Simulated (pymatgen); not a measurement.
# What a change of the lattice constants does to the lines of BaZnPF

BaZnPF in the tetragonal space group P4/nmm, a = 4.156 Å and c = 9.457 Å. Kinematic patterns for Cu Kα radiation (1.5418 Å), computed for this cell and for copies with all axes scaled by −2.0 % and +1.0 %.

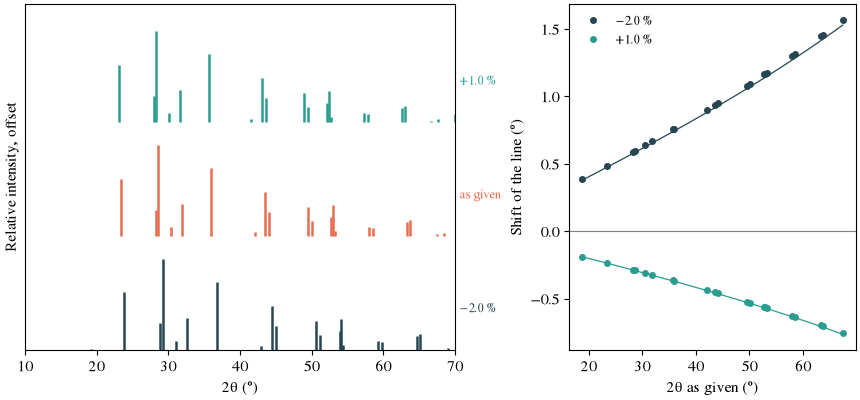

When every axis shrinks by 2.0 %, (002) at 18.77° moves by 0.39° and (116) at 67.42° by 1.57°. Differentiating Bragg's law gives Δ(2θ) = −2 tan θ · Δd/d (the curves on the right), so the same strain shifts lines at high angles most. That's why lattice constants are best taken from them.

Measured cost of the runs behind these results (pymatgen, X-ray powder pattern, BaZnPF): 3 runs, 1.2 s each, on 1 thread of Arm Neoverse V2, shared host.
